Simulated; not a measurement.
**Ionisation of Si²⁺: one atom, several choices of exchange strength α**

How much does the choice of exchange strength α matter for taking an electron from Si²⁺? Both Si²⁺ ([Ne] 3s2) and Si³⁺ ([Ne] 3s1) are run for each choice.

The numbers are computed with a radial shooting solver on a logarithmic mesh, Libxc functionals (scalar-relativistic Kohn-Sham, spin-polarised, spherical densities, finite nucleus; open shells are filled with parallel spins first), except any that are marked as measured or tabulated.

### Step 1. Starting point

| Item | Value |
| --- | --- |
| element | silicon (Z = 14) |
| charge | +2 |
| electrons | 12 |
| configuration | [Ne] 3s2 |
| ion | Si³⁺, [Ne] 3s1 |
| choices | α = 0.65; α = 0.667; α = 0.712; α = 0.81; α = 0.826; α = 0.959 |

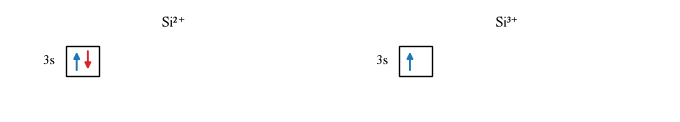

The shells outside the core, filled by Hund's rule for the drawing.

### Step 2. α = 0.65: Si²⁺

Input:

```text
Z 14
configuration [Ne] 3s2
relativity scalar-relativistic
functional xalpha 0.65
spin polarised
nucleus finite rms 3.1224 fm
c 137.035999084
```

### Step 3. α = 0.65: Si³⁺

Input: that of step 2 with these lines changed.

```diff
@@ -1,3 +1,3 @@
 Z 14
-configuration [Ne] 3s2
+configuration [Ne] 3s1
 relativity scalar-relativistic
```

### Step 4. α = 0.667: Si²⁺

Input:

```text
Z 14
configuration [Ne] 3s2
relativity scalar-relativistic
functional xalpha 0.667
spin polarised
nucleus finite rms 3.1224 fm
c 137.035999084
```

### Step 5. α = 0.667: Si³⁺

Input: that of step 4 with these lines changed.

```diff
@@ -1,3 +1,3 @@
 Z 14
-configuration [Ne] 3s2
+configuration [Ne] 3s1
 relativity scalar-relativistic
```

### Step 6. α = 0.712: Si²⁺

Input:

```text
Z 14
configuration [Ne] 3s2
relativity scalar-relativistic
functional xalpha 0.712
spin polarised
nucleus finite rms 3.1224 fm
c 137.035999084
```

### Step 7. α = 0.712: Si³⁺

Input: that of step 6 with these lines changed.

```diff
@@ -1,3 +1,3 @@
 Z 14
-configuration [Ne] 3s2
+configuration [Ne] 3s1
 relativity scalar-relativistic
```

### Step 8. α = 0.81: Si²⁺

Input:

```text
Z 14
configuration [Ne] 3s2
relativity scalar-relativistic
functional xalpha 0.81
spin polarised
nucleus finite rms 3.1224 fm
c 137.035999084
```

### Step 9. α = 0.81: Si³⁺

Input: that of step 8 with these lines changed.

```diff
@@ -1,3 +1,3 @@
 Z 14
-configuration [Ne] 3s2
+configuration [Ne] 3s1
 relativity scalar-relativistic
```

### Step 10. α = 0.826: Si²⁺

Input:

```text
Z 14
configuration [Ne] 3s2
relativity scalar-relativistic
functional xalpha 0.826
spin polarised
nucleus finite rms 3.1224 fm
c 137.035999084
```

### Step 11. α = 0.826: Si³⁺

Input: that of step 10 with these lines changed.

```diff
@@ -1,3 +1,3 @@
 Z 14
-configuration [Ne] 3s2
+configuration [Ne] 3s1
 relativity scalar-relativistic
```

### Step 12. α = 0.959: Si²⁺

Input:

```text
Z 14
configuration [Ne] 3s2
relativity scalar-relativistic
functional xalpha 0.959
spin polarised
nucleus finite rms 3.1224 fm
c 137.035999084
```

### Step 13. α = 0.959: Si³⁺

Input: that of step 12 with these lines changed.

```diff
@@ -1,3 +1,3 @@
 Z 14
-configuration [Ne] 3s2
+configuration [Ne] 3s1
 relativity scalar-relativistic
```

**Question.** What will these runs give? Wanted: for each run, exchange strength α; E(Si²⁺); Δ-SCF; −ε(HOMO); <r> HOMO; error.

**Answer**, as computed:

```
exchange strength α  E(Si²⁺) (hartree)  Δ-SCF (eV)  −ε(HOMO) (eV)  <r> HOMO (bohr)  error (eV)
           α = 0.65         -286.52230      31.802         27.175            1.967       -1.69
          α = 0.667         -286.98345      31.982         27.378            1.962       -1.51
          α = 0.712         -288.20690      32.462         27.921            1.947       -1.03
           α = 0.81         -290.88522      33.520         29.120            1.916       +0.03
          α = 0.826         -291.32431      33.695         29.318            1.911       +0.20
          α = 0.959         -294.99389      35.161         30.989            1.872       +1.67
```

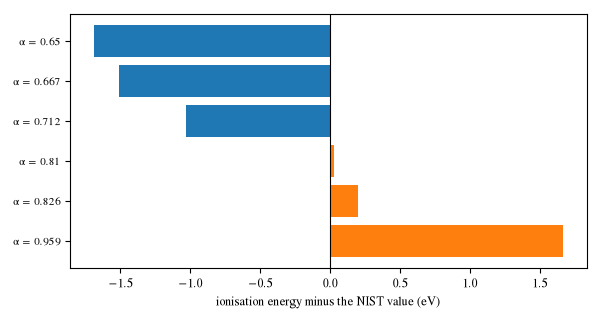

Each choice against the tabulated value.

The NIST Atomic Spectra Database lists 33.493 eV (measured). The smallest miss is that of α = 0.81 (+0.03 eV), the largest that of α = 0.65 (-1.69 eV). The ionisation energies span 3.36 eV, the total energies of Si²⁺ 231 eV: most of the change in the total cancels in the difference. α = 2/3 is LDA exchange; there is no correlation term. The tabulated value is met near α = 0.81.

**Sources of the measured values.**

From NIST Atomic Spectra Database: ionisation energy of Si²⁺ 33.493 eV.

Time and hardware: 12 timed runs behind this took 0.1 s of wall time each, on one thread (processor not recorded).
